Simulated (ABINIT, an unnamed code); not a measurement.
Rb2NaYF6 (Fm-3m), treated twice.

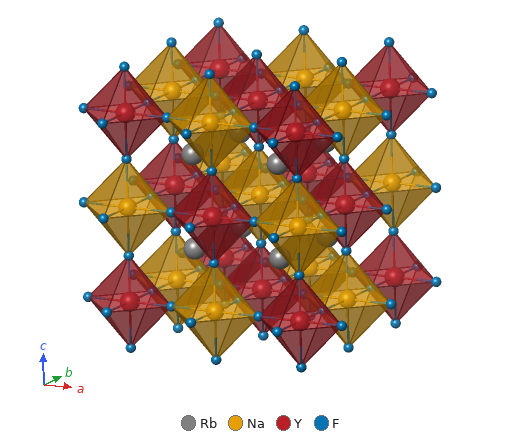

The structure (rubidium grey, sodium orange, yttrium red, fluorine blue). Some periodic images of atoms are drawn too.

```cif
data_structure
_symmetry_space_group_name_H-M 'P 1'
_symmetry_Int_Tables_number 1
_cell_length_a 6.2897
_cell_length_b 6.2897
_cell_length_c 6.2897
_cell_angle_alpha 60.000
_cell_angle_beta 60.000
_cell_angle_gamma 60.000
_cell_volume 175.95
loop_
_atom_site_label
_atom_site_type_symbol
_atom_site_fract_x
_atom_site_fract_y
_atom_site_fract_z
_atom_site_occupancy
Rb1 Rb 0.25000 0.25000 0.25000 1
Rb2 Rb 0.75000 0.75000 0.75000 1
Na3 Na 0.50000 0.50000 0.50000 1
Y4 Y 0.00000 0.00000 0.00000 1
F5 F 0.75600 0.24400 0.24400 1
F6 F 0.24400 0.75600 0.24400 1
F7 F 0.24400 0.75600 0.75600 1
F8 F 0.75600 0.24400 0.75600 1
F9 F 0.24400 0.24400 0.75600 1
F10 F 0.75600 0.75600 0.24400 1
```

The cell and positions come from the Crystallography Open Database and are kept as given unless a step says otherwise.

The first (ABINIT, G0W0 on PBEsol, norm-conserving files, 2×2×2 mesh, 187 bands, screening to 141.5 eV, Godby-Needs plasmon pole) moved the gap on the mesh from 6.52 eV to 9.85 eV.

**Question.** What gap does the second give (ABINIT, G0W0 on PBEsol, norm-conserving files, 2×2×2 mesh, 187 bands, screening to 141.5 eV, contour deformation)?

9.82 eV, that is −0.03 eV from the first. These two treatments agree here; that need not hold for other pole counts or grids.

In the G0W0 run levels were corrected at 1 k point alone, so a gap called «on the mesh» is the least over those, and an edge elsewhere would be missed.

The 2×2×2 mesh is coarse for this cell, which bears on the long-range parts of exchange and screening.

Measured cost of this study's runs, whether or not they are used above (ABINIT, PBEsol, Rb2NaYF6, 10 atoms, cutoff 38 Ha), on shared hosts:

| run | k-mesh | bands | screening cutoff | frequencies | hardware | wall time |
| --- | --- | --- | --- | --- | --- | --- |
| SCF | 4×4×4 | – | – | – | 8 MPI ranks of Intel Xeon Platinum 8259CL at 2.50GHz (Skylake/Cascade Lake) | 91 s |
| states at fixed density | 2×2×2 | 440 | – | – | 3 MPI ranks × 2 threads of Intel Xeon Platinum 8259CL at 2.50GHz (Skylake/Cascade Lake) | 8.7 min |
| screening | 2×2×2 | 187 | 5.2 Ha | plasmon pole | 8 MPI ranks of Intel Xeon Platinum 8259CL at 2.50GHz (Skylake/Cascade Lake) | 84 s |
| G0W0 self-energy | 2×2×2 | 187 | 5.2 Ha | plasmon pole | 8 MPI ranks of Intel Xeon Platinum 8259CL at 2.50GHz (Skylake/Cascade Lake) | 24 s |
| screening | 2×2×2 | 187 | 5.2 Ha | – | 8 MPI ranks of Intel Xeon Platinum 8259CL at 2.50GHz (Skylake/Cascade Lake) | 2 min |
| G0W0 self-energy | 2×2×2 | 187 | 5.2 Ha | contour deformation | 8 MPI ranks of Intel Xeon Platinum 8259CL at 2.50GHz (Skylake/Cascade Lake) | 19 s |

Each time is that of one step. Some steps read the files of earlier runs, which need not all be listed here.

[Paths, hosts, dates, memory and timing lines, banners, echoed tables and standing remarks are left out of the program output.]

[Logs are printed without paths, hosts, clocks, repeated set-up lines and the standing remarks that a program may print on its own settings, such as how far it seeks lower states.]

[Runs of the session that timed out or met a known fault of the program may be left out.]

[Hosts, paths, dates, database ids (printed as entryN), source tags and the programs' standing remarks are cut or masked in the printed files.]

[G0W0 gaps are taken among the corrected bands and points alone; a level outside them can change the order at an edge.]

[Where the unnamed code stands beside ABINIT at settings called matched, ABINIT's density can come from a denser mesh and the files from another edition; pairs whose starting gaps differed by over 0.03 eV were left out, so agreement reads better than it is.]
